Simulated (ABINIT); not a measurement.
## BN (R3m): G0W0 in ABINIT against the screening cutoff in the self-energy

How does the gap of BN (R3m) converge in the screening cutoff in the self-energy?

Main program and level: ABINIT 10.8.3; LDA and many-body steps on it, plane waves.

## 1. Set-up

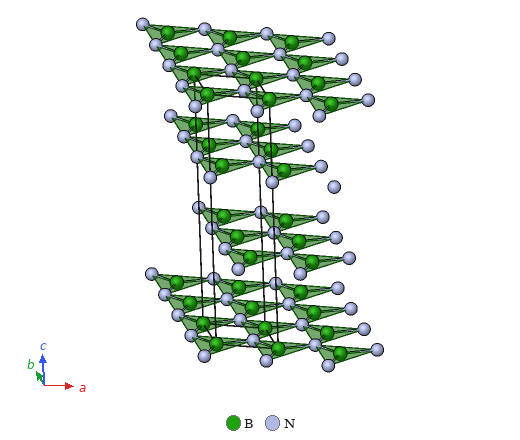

The cell as given, slightly off an axis (boron green, nitrogen light blue). 2×3×1 cells are drawn. This picture shows the conventional cell, with its axes. Bonds to atoms that aren't drawn are left out. Some periodic images of atoms are drawn too.

The cell and positions are those that the Materials Project relaxed with its own functionals (PBE, PBE+U or r2SCAN), kept fixed. This is not the form that BN usually takes at ambient conditions.

## 2. Screening, 6×6×6 mesh, 33 bands, screening to 176.9 eV

This step: ABINIT 10.8.3; RPA screening on LDA, plane waves, norm-conserving pseudopotentials.

The RPA dielectric matrix is built and inverted for each q.

The input, run.abi:

```
acell 3*1.0 Angstrom
rprim 
  1.251121783212 0.722335498301 3.372934403305
  -1.251121783212 0.722335498301 3.372934403305
  -0.000000000000 -1.444670996678 3.372934403289
ntypat 2
znucl 5 7
natom 2
typat 1 2
xred 
  0.999671200000 0.999671200000 0.999671200000
  0.332761800000 0.332761800000 0.332761800000
pp_dirpath "pseudos"
pseudos "B.upf, N.upf"
ecut 36
ngkpt 6 6 6
nshiftk 1
shiftk 0 0 0
kptopt 1
chksymbreak 0
istwfk *1
occopt 1
irdwfk 1
optdriver 3
nband 33
ecuteps 6.5
inclvkb 2
awtr 1
symchi 1
indata_prefix "in"
outdata_prefix "out"
tmpdata_prefix "tmp"
```

On the command line:

```bash
$ OMP_NUM_THREADS=1 mpirun -n 4 abinit run.abi > log
```

The log of the run:

```text
.Version 10.8.3 of ABINIT. v10.8.2 released Aug 2026.

 Symmetries : space group R3 m (#160); Bravais hR (rhombohedral)
[... echo of the input left out ...]
== DATASET  1 ==================================================================
-   mpi_nproc: 4, omp_nthreads: 1 (-1 if OMP is not activated)

--- !DatasetInfo
iteration_state: {dtset: 1, }
dimensions: {natom: 2, nkpt: 32, mband: 33, nsppol: 1, nspinor: 1, nspden: 1, mpw: 1289, }
cutoff_energies: {ecut:  36.0, pawecutdg:  -1.0, }
electrons: {nelect:   8.00000000E+00, charge:   0.00000000E+00, occopt:   1.00000000E+00, tsmear:   1.00000000E-02, }

 SCREENING: Calculation of the susceptibility and dielectric matrices

 Based on a program developped by R.W. Godby, V. Olevano, G. Onida, and L. Reining.
 Incorporated in ABINIT by V. Olevano, G.-M. Rignanese, and M. Torrent.
.Using double precision arithmetic ; gwpc =  8

[... cell and pseudopotentials left out ...]
--------------------------------------------------------------------------------

 ==== K-mesh for the wavefunctions ====
 Number of points in the irreducible wedge :    32
[... list of points left out ...]
 Together with  6 symmetry operations and time-reversal symmetry
 yields   216 points in the full Brillouin Zone.

 ==== Q-mesh for the screening function ====
 Number of points in the irreducible wedge :    32
[... list of points left out ...]
 Together with  6 symmetry operations and time-reversal symmetry
 yields   216 points in the full Brillouin Zone.

 setmesh: FFT mesh size selected  =    27x   27x   27
          total number of points  =        19683

 vcoul_init : cutoff-mode = AUXILIARY_FUNCTION
 q-points for optical limit:   1
     1)      0.000010    0.000020    0.000030

- screening: taking advantage of time-reversal symmetry
- Maximum band index for partially occupied states nbvw = 4
- Remaining bands to be divided among processors   nbcw = 29
- Number of bands treated by each node ~7

 Number of electrons calculated from density =    8.0000; Expected =    8.0000
 average of density, n =  0.064818
 r_s =    1.5443
 omega_plasma =   24.5586 [eV]

 calculating chi0 at frequencies [eV] :
  1    0.000000E+00    0.000000E+00
  2    0.000000E+00    2.455859E+01

--------------------------------------------------------------------------------
  q-point number  1        q = ( 0.000000, 0.000000, 0.000000) [r.l.u.]
--------------------------------------------------------------------------------
[... chi0 elements left out ...]
 For q-point:  0.000010 0.000020 0.000030
  dielectric constant =   3.8563
  dielectric constant without local fields =   4.2253

  Average fulfillment of the sum rule on Im[epsilon] for q-point    1 :     63.22  [%]
[... wings left out ...]
  q-point number  2        q = ( 0.166667, 0.000000, 0.000000) [r.l.u.]
--------------------------------------------------------------------------------
[... chi0 elements left out ...]
  Average fulfillment of the sum rule on Im[epsilon] for q-point    2 :     86.41  [%]

 [... 30 further q-points ...]
```

It took 33 s on 4 MPI ranks of Arm Neoverse V2, shared host; peak memory 0.76 GiB.

This step gave:

* ε∞ with local fields, on this mesh, along the program's q direction: 3.856
* the same without local fields: 4.225
* plasma frequency: 24.56 eV
* plane waves in the screening matrix: 97

Local fields lower ε∞ by 9 %.

## 3. 0.7 Ha

This step: G0W0 on LDA, plane waves, norm-conserving pseudopotentials.

Changes to run.abi since step 2:

```diff
@@ -23,8 +23,19 @@
 irdwfk 1
-optdriver 3
+optdriver 4
 nband 33
-ecuteps 6.5
-inclvkb 2
-awtr 1
-symchi 1
+gwcalctyp 0
+ecutsigx 36
+symsigma 1
+nkptgw 3
+kptgw 
+  -0.3333333333 0.3333333333 0.0000000000
+  0.5000000000 0.5000000000 0.0000000000
+  0.0000000000 0.0000000000 0.0000000000
+bdgw 
+  3 6
+  3 6
+  3 7
+ecuteps 0.7
+irdscr 1
+ppmodel 1
 indata_prefix "in"
```

The log of the run:

```text
.Version 10.8.3 of ABINIT. v10.8.2 released Aug 2026.

 Symmetries : space group R3 m (#160); Bravais hR (rhombohedral)
[... echo of the input left out ...]
== DATASET  1 ==================================================================
-   mpi_nproc: 4, omp_nthreads: 1 (-1 if OMP is not activated)

--- !DatasetInfo
iteration_state: {dtset: 1, }
dimensions: {natom: 2, nkpt: 32, mband: 33, nsppol: 1, nspinor: 1, nspden: 1, mpw: 1289, }
cutoff_energies: {ecut:  36.0, pawecutdg:  -1.0, }
electrons: {nelect:   8.00000000E+00, charge:   0.00000000E+00, occopt:   1.00000000E+00, tsmear:   1.00000000E-02, }

 SIGMA: Calculation of the GW corrections

 Based on a program developped by R.W. Godby, V. Olevano, G. Onida, and L. Reining.
 Incorporated in ABINIT by V. Olevano, G.-M. Rignanese, and M. Torrent.
.Using double precision arithmetic ; gwpc =  8

[... cell and pseudopotentials left out ...]
--------------------------------------------------------------------------------

 ==== K-mesh for the wavefunctions ====
 Number of points in the irreducible wedge :    32
[... list of points left out ...]
 Together with  6 symmetry operations and time-reversal symmetry
 yields   216 points in the full Brillouin Zone.

 ==== Q-mesh for screening function ====
 Number of points in the irreducible wedge :    32
[... list of points left out ...]
 Together with  6 symmetry operations and time-reversal symmetry
 yields   216 points in the full Brillouin Zone.

 vcoul_init : cutoff-mode = AUXILIARY_FUNCTION
 q-points for optical limit:   1
     1)      0.000010    0.000020    0.000030
 setmesh: FFT mesh size selected  =    40x   40x   40
          total number of points  =        64000

 Number of electrons calculated from density =    8.0000; Expected =    8.0000
 average of density, n =  0.064818
 r_s =    1.5443
 omega_plasma =   24.5586 [eV]

 === KS Band Gaps ===
  >>>> For spin  1
   Minimum direct gap =   4.5877 [eV], located at k-point      :  -0.3333  0.3333  0.0000
   Fundamental gap    =   4.1319 [eV], Top of valence bands at :  -0.3333  0.3333  0.0000
                                       Bottom of conduction at :   0.5000  0.5000  0.0000
 SIGMA fundamental parameters:
 PLASMON POLE MODEL  1
 number of plane-waves for SigmaX                 1259
 number of plane-waves for SigmaC and W              3
 number of plane-waves for wavefunctions          1259
 number of bands                                    33
 number of independent spin polarizations            1
 number of spinorial components                      1
 number of k-points in IBZ                          32
 number of q-points in IBZ                          32
 number of symmetry operations                       6
 number of k-points in BZ                          216
 number of q-points in BZ                          216
 number of frequencies for dSigma/dE                 9
 frequency step for dSigma/dE [eV]                0.25
 number of omega for Sigma on real axis              0
 max omega for Sigma on real axis  [eV]           0.00
 zcut for avoiding poles [eV]                     0.10

 EPSILON^-1 parameters (SCR file):
 dimension of the eps^-1 matrix on file             97
 dimension of the eps^-1 matrix used                 3
 number of plane-waves for wavefunctions          1259
 number of bands                                    33
 number of q-points in IBZ                          32
 number of frequencies                               2
 number of real frequencies                          1
 number of imag frequencies                          1

 matrix elements of self-energy operator (all in [eV])

 Perturbative Calculation

--- !SelfEnergy_ee
iteration_state: {dtset: 1, }
kpoint     : [  -0.333,    0.333,    0.000, ]
spin       : 1
KS_gap     :    4.588
QP_gap     :    7.488
Delta_QP_KS:    2.900
data: !SigmaeeData |
     Band     E0 <VxcDFT>   SigX SigC(E0)      Z dSigC/dE  Sig(E)    E-E0       E
        3  -4.648 -15.963 -22.788   4.158   0.834  -0.200 -18.186  -2.223  -6.871
        4   2.395 -16.410 -19.886   2.565   0.861  -0.162 -17.194  -0.785   1.611
        5   6.983 -11.164  -5.695  -3.025   0.866  -0.155  -9.048   2.116   9.099
        6  14.468  -9.591  -3.736  -3.749   0.859  -0.164  -7.782   1.809  16.277

--- !SelfEnergy_ee
iteration_state: {dtset: 1, }
kpoint     : [   0.500,    0.500,    0.000, ]
spin       : 1
KS_gap     :    5.326
QP_gap     :    8.020
Delta_QP_KS:    2.694
data: !SigmaeeData |
     Band     E0 <VxcDFT>   SigX SigC(E0)      Z dSigC/dE  Sig(E)    E-E0       E
        3  -1.762 -17.243 -22.808   3.694   0.849  -0.178 -18.830  -1.588  -3.350
        4   1.201 -15.176 -19.036   2.810   0.856  -0.168 -16.076  -0.900   0.301
[...]
--- !SelfEnergy_ee
iteration_state: {dtset: 1, }
kpoint     : [   0.000,    0.000,    0.000, ]
spin       : 1
KS_gap     :    6.183
QP_gap     :    8.664
Delta_QP_KS:    2.481
data: !SigmaeeData |
     Band     E0 <VxcDFT>   SigX SigC(E0)      Z dSigC/dE  Sig(E)    E-E0       E
[...]
5   7.279  -8.999  -4.376  -3.240   0.872  -0.146  -7.792   1.207   8.486
        6  14.067 -14.384  -7.395  -3.619   0.863  -0.159 -11.475   2.909  16.975
        7  14.067 -14.384  -7.395  -3.619   0.863  -0.159 -11.475   2.909  16.975

== END DATASET(S) ==============================================================
================================================================================

 -outvars: echo values of variables after computation  --------
           etotal      0.0000000000E+00
            nband          33
             nkpt          32
          spgroup         160
 [... the other variables as echoed above ...]

 Calculation completed.
```

It took 4.2 s on 4 MPI ranks; peak memory 0.42 GiB; 17 s of CPU time.

This step gave:

```yaml
g0w0_gap_on_the_points_computed: 6.71 eV
starting_gap_on_the_mesh: 4.132 eV
k_of_the_valence_top: -0.3333, 0.3333, 0
k_of_the_conduction_bottom: 0.5, 0.5, 0
z_at_the_valence_top: 0.861
z_at_the_conduction_bottom: 0.869
least_direct_g0w0_gap_on_the_computed_points: 7.488 eV
```

## 4. 1.3 Ha

Changes to run.abi since step 3:

```diff
@@ -37,3 +37,3 @@
   3 7
-ecuteps 0.7
+ecuteps 1.3
 irdscr 1
```

The log of the run:

```text
.Version 10.8.3 of ABINIT. v10.8.2 released Aug 2026.

 Symmetries : space group R3 m (#160); Bravais hR (rhombohedral)
[... echo of the input left out ...]
== DATASET  1 ==================================================================
-   mpi_nproc: 4, omp_nthreads: 1 (-1 if OMP is not activated)

--- !DatasetInfo
iteration_state: {dtset: 1, }
dimensions: {natom: 2, nkpt: 32, mband: 33, nsppol: 1, nspinor: 1, nspden: 1, mpw: 1289, }
cutoff_energies: {ecut:  36.0, pawecutdg:  -1.0, }
electrons: {nelect:   8.00000000E+00, charge:   0.00000000E+00, occopt:   1.00000000E+00, tsmear:   1.00000000E-02, }

 SIGMA: Calculation of the GW corrections

 Based on a program developped by R.W. Godby, V. Olevano, G. Onida, and L. Reining.
 Incorporated in ABINIT by V. Olevano, G.-M. Rignanese, and M. Torrent.
.Using double precision arithmetic ; gwpc =  8

[... cell and pseudopotentials left out ...]
--------------------------------------------------------------------------------

 ==== K-mesh for the wavefunctions ====
 Number of points in the irreducible wedge :    32
[... list of points left out ...]
 Together with  6 symmetry operations and time-reversal symmetry
 yields   216 points in the full Brillouin Zone.

 ==== Q-mesh for screening function ====
 Number of points in the irreducible wedge :    32
[... list of points left out ...]
 Together with  6 symmetry operations and time-reversal symmetry
 yields   216 points in the full Brillouin Zone.

 vcoul_init : cutoff-mode = AUXILIARY_FUNCTION
 q-points for optical limit:   1
     1)      0.000010    0.000020    0.000030
 setmesh: FFT mesh size selected  =    40x   40x   40
          total number of points  =        64000

 Number of electrons calculated from density =    8.0000; Expected =    8.0000
[...]
number of plane-waves for wavefunctions          1259
 number of bands                                    33
 number of q-points in IBZ                          32
 number of frequencies                               2
 number of real frequencies                          1
 number of imag frequencies                          1

 matrix elements of self-energy operator (all in [eV])

 Perturbative Calculation

--- !SelfEnergy_ee
iteration_state: {dtset: 1, }
kpoint     : [  -0.333,    0.333,    0.000, ]
spin       : 1
KS_gap     :    4.588
QP_gap     :    6.951
Delta_QP_KS:    2.363
data: !SigmaeeData |
     Band     E0 <VxcDFT>   SigX SigC(E0)      Z dSigC/dE  Sig(E)    E-E0       E
        3  -4.648 -15.963 -22.788   4.465   0.815  -0.228 -17.885  -1.922  -6.570
        4   2.395 -16.410 -19.886   2.657   0.843  -0.186 -17.101  -0.692   1.704
        5   6.983 -11.164  -5.695  -3.497   0.848  -0.180  -9.493   1.671   8.654
[...]
--- !SelfEnergy_ee
iteration_state: {dtset: 1, }
kpoint     : [   0.500,    0.500,    0.000, ]
spin       : 1
KS_gap     :    5.326
QP_gap     :    7.609
Delta_QP_KS:    2.283
data: !SigmaeeData |
     Band     E0 <VxcDFT>   SigX SigC(E0)      Z dSigC/dE  Sig(E)    E-E0       E
[...]
--- !SelfEnergy_ee
iteration_state: {dtset: 1, }
kpoint     : [   0.000,    0.000,    0.000, ]
spin       : 1
KS_gap     :    6.183
QP_gap     :    7.939
Delta_QP_KS:    1.755
data: !SigmaeeData |
     Band     E0 <VxcDFT>   SigX SigC(E0)      Z dSigC/dE  Sig(E)    E-E0       E
[...]
6  14.067 -14.384  -7.395  -3.870   0.852  -0.174 -11.727   2.657  16.724
        7  14.067 -14.384  -7.395  -3.870   0.852  -0.174 -11.727   2.657  16.724

== END DATASET(S) ==============================================================
================================================================================

 -outvars: echo values of variables after computation  --------
           etotal      0.0000000000E+00
            nband          33
             nkpt          32
          spgroup         160
 [... the other variables as echoed above ...]

 Calculation completed.
```

Wall time 4 s (4 MPI ranks); peak memory 0.45 GiB.

This step gave:

```
G0W0 gap on the points computed              : 6.252 eV
starting gap on the mesh                     : 4.132 eV
k of the valence top                         : -0.3333, 0.3333, 0
k of the conduction bottom                   : 0.5, 0.5, 0
Z at the valence top                         : 0.843
Z at the conduction bottom                   : 0.853
least direct G0W0 gap on the computed points : 6.95 eV
```

## 5. 2.3 Ha

The self-energy is evaluated for the states that the input lists, and the levels follow from it, in one-shot runs by the linearised quasiparticle equation.

Changes to run.abi since step 4:

```diff
@@ -37,3 +37,3 @@
   3 7
-ecuteps 1.3
+ecuteps 2.3
 irdscr 1
```

The log of the run:

```text
.Version 10.8.3 of ABINIT. v10.8.2 released Aug 2026.

 Symmetries : space group R3 m (#160); Bravais hR (rhombohedral)
[... echo of the input left out ...]
== DATASET  1 ==================================================================
-   mpi_nproc: 4, omp_nthreads: 1 (-1 if OMP is not activated)

--- !DatasetInfo
iteration_state: {dtset: 1, }
dimensions: {natom: 2, nkpt: 32, mband: 33, nsppol: 1, nspinor: 1, nspden: 1, mpw: 1289, }
cutoff_energies: {ecut:  36.0, pawecutdg:  -1.0, }
[...]
Band     E0 <VxcDFT>   SigX SigC(E0)      Z dSigC/dE  Sig(E)    E-E0       E
[...]
6  14.067 -14.384  -7.395  -4.394   0.834  -0.199 -12.219   2.165  16.232
        7  14.067 -14.384  -7.395  -4.394   0.834  -0.199 -12.219   2.165  16.232

== END DATASET(S) ==============================================================
================================================================================

 -outvars: echo values of variables after computation  --------
           etotal      0.0000000000E+00
            nband          33
             nkpt          32
          spgroup         160
 [... the other variables as echoed above ...]

 Calculation completed.
```

Run time: 4.1 s. Hardware: 4 MPI ranks; peak memory 0.46 GiB; 16 s of CPU time.

Numbers from this step:

| Quantity | Value |
| --- | --- |
| G0W0 gap on the points computed | 5.829 eV |
| starting gap on the mesh | 4.132 eV |
| k of the valence top | -0.3333, 0.3333, 0 |
| k of the conduction bottom | 0.5, 0.5, 0 |
| least direct G0W0 gap on the computed points | 6.379 eV |

The gap on the mesh goes from 4.13 eV to 5.83 eV, a correction of +1.70 eV.

(Part 1 of 2 ends here.)

[Paths, hosts, dates, memory and timing lines, banners, echoed tables and standing remarks are left out of the program output.]

[Logs are printed without paths, hosts, clocks, repeated set-up lines and the standing remarks that a program may print on its own settings, such as how far it seeks lower states.]

[Runs of the session that timed out or met a known fault of the program may be left out.]

[Hosts, paths, dates, database ids (printed as entryN), source tags and the programs' standing remarks are cut or masked in the printed files.]

[G0W0 gaps are taken among the corrected bands and points alone; a level outside them can change the order at an edge.]

[Where the unnamed code stands beside ABINIT at settings called matched, ABINIT's density can come from a denser mesh and the files from another edition; pairs whose starting gaps differed by over 0.03 eV were left out, so agreement reads better than it is.]
